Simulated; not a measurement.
# Charge state −3 of V_Zr in ZrO2 (P2_1/c), part 2 of 2

Wanted: the geometry of V_Zr at charge −3 in ZrO2 (P2_1/c), and the states that it brings. We take a cell of 24 host atoms with 1 Zr taken out.

Plane-wave PAW DFT, r2SCAN; relaxation and single points of a defect supercell at fixed charge in a uniform background.

So far: The structure; Geometry, r2SCAN.

## 2. Geometry, r2SCAN (continued)

Level of this step: plane-wave PAW DFT, r2SCAN; relaxation of all atoms of a defect supercell at fixed charge in a uniform background; PAW set soft_1.

Relaxation path (22 of 23):

```tsv
step	energy less that of the first step (eV)	largest force component (eV/Å)
1	0.0000	2.5230
2	-2.0660	1.0261
3	-2.4136	0.9026
4	-2.5313	0.5727
5	-2.5618	0.3163
6	-2.5954	0.1252
7	-2.6040	0.1052
8	-2.6079	0.1176
9	-2.6180	0.1911
10	-2.5633	0.5916
11	-2.6279	0.1609
13	-2.6329	0.2797
14	-2.6430	0.0773
15	-2.6352	0.2365
16	-2.6466	0.0539
17	-2.6499	0.0462
18	-2.6526	0.0510
19	-2.6538	0.0429
20	-2.6506	0.2224
21	-2.6544	0.0206
22	-2.6531	0.0802
23	-2.6545	0.0107
```

Relaxation steps 10, 12, 15, 20, 22 were tried and not accepted.

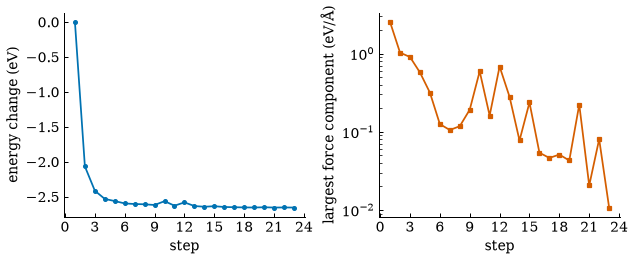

Energy and largest force along the relaxation.

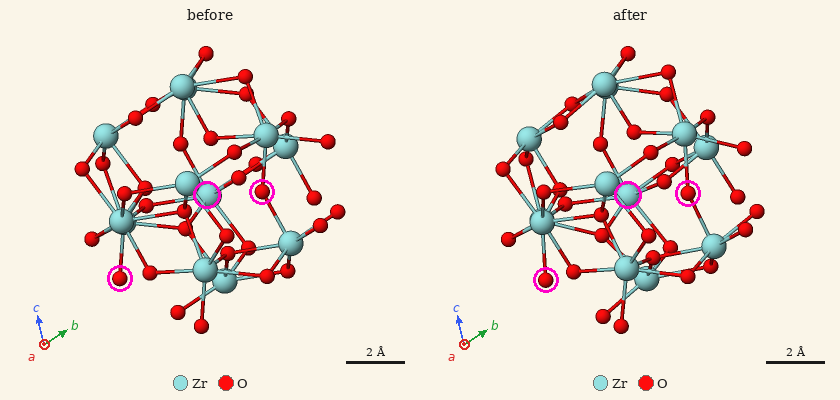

Before and after: the atoms that start within 5 Å of the centre. O23, which moves most, is ringed if it is among them. A ring with no atom in it marks the empty centre.

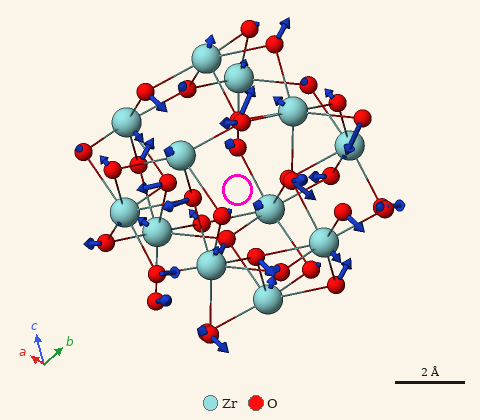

Displacements in the relaxation from the typed sites near the centre, exaggerated, the mean shift taken out; the longest in the cell stands for 0.34 Å. A ring marks the centre wherever it is empty.

The atoms that moved most (Å, from the sites as typed, ahead of the random displacement, the mean shift of all atoms taken out):

```tsv
atom	dx	dy	dz	length
O23	-0.004	0.052	0.340	0.344
O14	-0.236	-0.094	-0.202	0.325
O13	-0.182	0.193	0.102	0.284
O9	0.115	-0.189	-0.144	0.264
O8	0.248	0.006	-0.030	0.250
O17	-0.115	0.100	-0.163	0.224
O20	-0.031	-0.213	0.033	0.217
O19	-0.069	-0.110	0.166	0.211
```

Final coordinates:

```xyz
23
Lattice="-0.8718 5.2270 5.2574 4.2805 0.0000 5.2592 5.1522 5.2270 0.0018" Properties=species:S:1:pos:R:3 pbc="T T T"
Zr    8.2158    5.0003    4.1272
Zr    3.4482    2.9329    1.5735
Zr    7.7071    7.9690    6.8368
Zr    0.8954    2.4416    3.7733
Zr    5.0605    7.6190    8.9817
Zr    5.5378    5.5363    6.2904
Zr    0.4374    5.4540    6.3418
O     5.0171    6.1057    4.4094
O     4.0124    5.9107    9.5534
O     0.0643    1.7583    1.7148
O     4.2832    7.0354    6.9082
O     7.2875    6.5619    5.3471
O     1.7584    6.7680    5.4770
O     1.6594    3.8683    2.3120
O     6.1734    9.2384    7.8142
O     2.4076    1.2587    2.7633
O     6.5417    6.5985    7.8421
O     6.6493    3.9622    5.0927
O     1.3910    3.7746    5.3083
O     4.1890    3.2733    3.4842
O     8.4442    8.5716    8.8272
O     4.6374    4.4617    0.8761
O     3.7796    4.4132    6.4192
```

The largest force component ends at 0.0107 eV/Å, within the tolerance of 0.02 eV/Å. The energy fell by 2.65 eV, counted from the randomly displaced start.

The atoms nearest to the centre after the run:

```tsv
atom	distance (Å)
O20	2.185
O8	2.276
O19	2.360
O17	2.370
O23	2.454
O13	2.548
O14	2.570
Zr6	3.328
Zr2	3.337
Zr4	3.366
```

## 3. Single point

The relaxed structure is kept and the sampling changed to a 2×2×2 shifted mesh. This run also reports how far each state near the gap is spread, and the spin density at the nuclei.

The sampling is now a 2×2×2 shifted mesh.

The input, qm3_M1.point/input.yaml:

```yaml
crystal:
  checkpoint: "../qm3_M1.relax.run"
  host: checkpoint
total_charge: -3
basis:
  ecutwfc: 500
  xc_grid: 2
hamiltonian:
  xc: r2scan
  pseudopotentials: { kind: paw, paw: { folder: soft_1 } }
kpoints:
  mp_grid: { grid: [2, 2, 2], shift: [0.5, 0.5, 0.5] }
magnetization:
  spin_polarized: true
  initial_magnetization: 1
  spin_locking: { lock_magnetization: hard }
scf:
  occupations: { method: fermi_dirac, width: 0.01 }
  max_iter: 60
output:
  forces: true
  eigenvalues: true
  charged_corrections:
    epsilon: [[5.41, 0.0, 0.17], [0.0, 5.46, 0.0], [0.17, 0.0, 5.06]]
    static_epsilon: [[24.57, 0.0, 1.56], [0.0, 22.75, 0.0], [1.56, 0.0, 17.9]]
    defect_position: [0.512136, 0.278104, 0.445752]
  eigenstates: { localisation: true }
  populations: true
  efg: {}
checkpoint:
  read: "../qm3_M1.relax.run"
  write: "../qm3_M1.point.run"
  compress: false
  write_wavefunctions: false
  write_every: 100000
```

Launch:

```sh
$ dft run input.yaml --threads 4 --pin off --max-ram 7536MiB --backend cpu --events-out ev --progress --plain --runs-dir out
```

Numbers of over 12 decimals in the logs are rounded to 6 here.

Output:

```text
[...]
crystal.checkpoint: the structure is that of <dir>, a `relax` run, at its step 23: its result, under r2scan at a charge of -3 e; 23 atoms read, 0 with a starting moment; crystal.structure_sha256 for this input is
Zr: output.efg is read without spin–orbit coupling, which moves field gradients at and beside such atoms by some per cent and up to a factor of two; PAW files take it under magnetization.noncollinear and magnetization.spin_orbit
[...]
Crystal: 23 atoms, lattice volume = 283.190 Å³
Basis set: ecut = 500 eV, 7211 PW (Γ), exchange–correlation on 120×100×108 points (8 copies of the dense FFT grid, shifted against one another)
Bands: 115, of which v1, the nominal top of the filled ones, is band 92 counted from 1 (91 counted from 0)
Symmetry: 1 space group operations
[...]
k-points: 4 of 8 (time reversal used)
[...]
Stability of the state it starts from, as read at its close in the collinear treatment: not read, because the mixer in use, unlike msr1, does not test its closes by its own steps (another_mixer); its run was given moments
Starting moments: Σ|m| = 1 μB on 23 of 23 sites; this step starts from the density that it was given
[...]
SCF iter  11: F=-38467.494545 eV  HF=-38467.494545 eV  |F-HF|=1.19e-8  |Δ(HF+E_count)|=   8.26e-8  Δρ=2.37e-6 (↑2.37e-6 ↓2.23e-6)  dr2=3.83e-8  dr2_τ=7.08e-10  dr2_m=7.97e-10  M=1.000 μB ∫|m|=1.187 μB  ethr=5.46e-11  ⟨swp⟩=4.9  Hψ=3016  notcnv=0
SCF 1 converged in 11 iterations: F = -38467.494545 eV  dr2 = 3.83e-8
[...]
this state was not tested for a lower state beside it, because the mixer in use, unlike msr1, does not test its closes by its own steps (another_mixer; see scf.mixing.algorithm and scf.lower_state_search)
SCF converged after 11 iterations
Magnetization: 1.0000 μB (92.0000 up, 91.0000 down)
Absolute magnetization: 1.1880 μB (∫|ρ↑−ρ↓|, with the PAW one-centre terms)
[...]
Per-site moments (μB) at R_I (Å): [(-0.000731204, 0.842614), (-0.00106603, 0.843726), (-0.00793928, 0.844440), [... 20 left out ...]
Free energy (F): -38467.494545 eV
[...]
Internal energy: -38467.494545 eV  (E = F + TS)
E sigma→0 (E₀):  -38467.494545 eV
Fermi energy:    8.920559 (↑ 10.728397, ↓ 8.920547) eV
[...]
--- Forces (eV/Å), atoms counted from 1 ---
  atom   1  Zr     0.01170097    -0.01006504     0.22597805
  atom   2  Zr     0.06251375     0.08768132     0.13467703
  [... 1 atom left out ...]
  atom   4  Zr    -0.16047932    -0.09813895    -0.04152398
  [... 1 atom left out ...]
  atom   6  Zr    -0.09602370    -0.12268408    -0.26110792
  [... 1 atom left out ...]
  atom   8  O     -0.01421558     0.12527111     0.13042691
  [... 4 atoms left out ...]
  atom  13  O      0.08075247    -0.04839858    -0.04962435
  atom  14  O      0.24487236     0.14702196     0.17830137
  [... 2 atoms left out ...]
  atom  17  O      0.00695659    -0.00566621    -0.00753827
  [... 1 atom left out ...]
  atom  19  O     -0.08941554    -0.09895827     0.07806572
  atom  20  O     -0.00662097     0.02392871     0.04156081
  [... 2 atoms left out ...]
  atom  23  O     -0.07153509    -0.06219652    -0.00708867
  max |Σ_I F_I| component: 1.55e-3 eV/Å
--- PAW observables at the nuclei: V_zz in 10²¹ V/m², potentials from the cell's mean, atoms counted from 1 ---
  [... 2 lines on atoms farther from the defect left out ...]
  atom   2  Zr V_zz =    -8.602374   η = 0.6859   by run symmetry: allowed
            electrostatic potential = -5923.253882 V   contact ρ = 508399.670206 e/Å³   contact ρ_s (e/Å³): all electrons +0.027082, valence +0.022547
  [... 2 lines on atoms farther from the defect left out ...]
  atom   4  Zr V_zz =    -8.075958   η = 0.4002   by run symmetry: allowed
[...]
atom   6  Zr V_zz =    -6.119978   η = 0.9123   by run symmetry: allowed
[...]
atom   8  O  V_zz =    +2.327469   η = 0.9218   by run symmetry: allowed
[...]
atom  13  O  V_zz =    +1.377343   η = 0.6950   by run symmetry: allowed
[...]
atom  14  O  V_zz =    -4.517505   η = 0.8164   by run symmetry: allowed
[...]
atom  17  O  V_zz =    -1.851427   η = 0.3142   by run symmetry: allowed
[...]
atom  19  O  V_zz =    +2.268796   η = 0.8402   by run symmetry: allowed
[...]
atom  20  O  V_zz =    +1.056826   η = 0.7635   by run symmetry: allowed
[...]
atom  23  O  V_zz =   +17.831643   η = 0.2591   by run symmetry: allowed
[...]
F Makov-Payne    = n/a  (the rows are of the electrons' constant alone; dft place-levels tells what screens the charge)
[...]
--- Band table (eV; the first three rows and the last of 8) ---
[...]
[... further k-points left out ...]
--- Löwdin populations: 23 sites ---
  site symbol       q [e]    m [muB]
     0     Zr     10.5921    -0.0033
     1     Zr     10.5983    -0.0062
  [... 1 atom left out ...]
     3     Zr     10.5920    -0.0049
  [... 1 atom left out ...]
     5     Zr     10.6010    -0.0398
  [... 1 atom left out ...]
     7      O      6.7308     0.0420
  [... 4 atoms left out ...]
    12      O      6.7603     0.0072
    13      O      6.7598     0.1590
  [... 2 atoms left out ...]
    16      O      6.7592     0.0021
  [... 1 atom left out ...]
    18      O      6.7825     0.0563
    19      O      6.7535     0.0269
  [... 2 atoms left out ...]
    22      O      6.5314     0.7248
  spilling = 0.004565 (of n_electrons = 183.000000)
```

Run time: 54 s. Hardware: 4 threads of Arm Neoverse N1, shared host; peak memory 1.3 GiB; 3.4 min of CPU time.

Under r2SCAN at a 2×2×2 shifted mesh the largest force component on this structure is 0.28 eV/Å, so it isn't at rest in these settings.

States next to the filling edge at the first k-point, on the run's own zero (eigenstates.tsv). The participation number counts the atoms that a state is spread over, of 23; bands count from 0.

```tsv
spin	band	energy (eV)	occupation	participation	largest share on	share
down	85	8.035	1.00	12.0	O20	0.15
down	86	8.139	1.00	7.9	O20	0.30
down	87	8.188	1.00	7.4	O20	0.31
down	88	8.242	1.00	8.4	O8	0.22
down	89	8.453	1.00	8.0	O8	0.27
down	90	8.591	1.00	7.1	O8	0.31
down	91	9.239	0.00	2.7	O23	0.59
down	92	13.068	0.00	11.0	Zr6	0.21
down	93	13.284	0.00	11.4	Zr1	0.17
down	94	13.348	0.00	13.3	Zr5	0.14
down	95	13.487	0.00	8.8	Zr7	0.27
up	86	7.979	1.00	12.1	O20	0.17
up	87	8.067	1.00	10.7	O20	0.19
up	88	8.145	1.00	8.4	O20	0.27
up	89	8.172	1.00	9.6	O20	0.22
up	90	8.376	1.00	7.7	O8	0.27
up	91	8.531	1.00	7.2	O8	0.30
up	92	13.052	0.00	10.6	Zr6	0.22
up	93	13.279	0.00	11.3	Zr1	0.19
up	94	13.332	0.00	13.4	Zr5	0.14
up	95	13.481	0.00	9.0	Zr7	0.26
up	96	13.712	0.00	8.9	Zr3	0.21
```

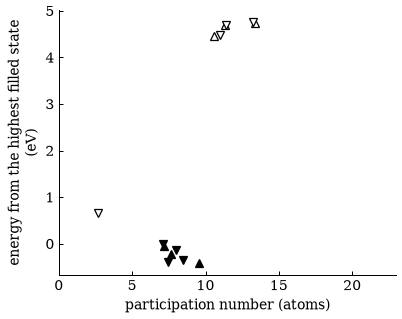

States next to the filling edge at the first k-point: energy against spread. Filled marks are occupied, open marks empty; triangles up and down are the spins.

Under r2SCAN at the first k-point of a 2×2×2 shifted mesh, the highest filled state is spin down, spread over 7 of 23 atoms, and the lowest empty one, 0.65 eV above it, is spin down, spread over 3 of 23 atoms.

Löwdin populations of the atoms near the centre, and their excess over far atoms of the same element, which can also hold differences between inequivalent host sites (the log counts sites from 0):

```tsv
atom	distance from the centre (Å)	electrons	excess
O20	2.19	6.753	-0.020
O8	2.28	6.731	-0.042
O19	2.36	6.783	0.009
O17	2.37	6.759	-0.014
O23	2.45	6.531	-0.242
O13	2.55	6.760	-0.013
O14	2.57	6.760	-0.013
Zr6	3.33	10.601	0.006
```

The largest moments in the atoms' spheres: O23 0.63, O14 0.15, O19 0.05, O8 0.04, O21 0.03, O20 0.02 μB.

Contact couplings A = (2/3) μ0 ge μB gN μN ρs / (2S h), for each element's most abundant magnetic isotope:

```tsv
atom	isotope	distance from the centre (Å)	contact spin density (e/Å³)	A (MHz)
O23	17O	2.45	0.689	-61.9
O14	17O	2.57	0.243	-21.8
Zr6	91Zr	3.33	-0.208	12.9
Zr3	91Zr	3.54	-0.176	10.9
O19	17O	2.36	0.118	-10.6
O8	17O	2.28	0.0871	-7.8
O20	17O	2.19	0.0511	-4.6
Zr4	91Zr	3.37	0.0527	-3.3
O21	17O	3.78	0.0335	-3.0
Zr5	91Zr	3.48	0.0480	-3.0
```

## 4. Outcome

| Item | Value |
| --- | --- |
| charge | −3 |
| total moment | 1.00 μB, locked in the input |
| energy gained in the first finished relaxation of this state as set up | 2.65 eV, from the randomly displaced start |
| largest displacement from the ideal sites | 0.34 Å |
| atoms nearest to the centre | O 2.19, O 2.28, O 2.36, O 2.37, O 2.45, O 2.55, O 2.57 Å |
| highest filled state at the first k-point | spin down, spread over 7 of 23 atoms |
| lowest empty state at the first k-point | 0.65 eV above it, spin down, spread over 3 of 23 atoms |
| largest moment in an atom's sphere | 0.63 μB on O23 |

In words: At charge −3 the cell relaxes by 2.65 eV from its start (a figure that depends in part on that start) in its first finished relaxation; after the last one (r2SCAN) atoms stand up to 0.34 Å from the ideal sites; at the first k-point the highest filled state is spread over 7 of 23 atoms and the lowest empty one lies 0.65 eV above it. The energy fell by 2.655 eV from the randomly displaced start; against the sites as typed, O23 ends farthest off, by 0.34 Å, once the mean shift is taken out. Limits: the images are only 6.8 Å apart; r2SCAN makes the gap too small and tends to spread out bound carriers; force components of up to 0.28 eV/Å remain in a run at the final settings.

[Logs are printed without paths, hosts, clocks, repeated set-up lines and the standing remarks that a program may print on its own settings, such as how far it seeks lower states.]

[Hosts, paths, dates, database ids (printed as entryN), source tags and the programs' standing remarks are cut or masked in the printed files.]

[A defect's name tells the site on which it was built; relaxed atoms can leave that site.]

[For some hosts the program warned that the k-mesh of the response run may be too coarse for force constants and the static dielectric constant; such warnings are not shown here.]
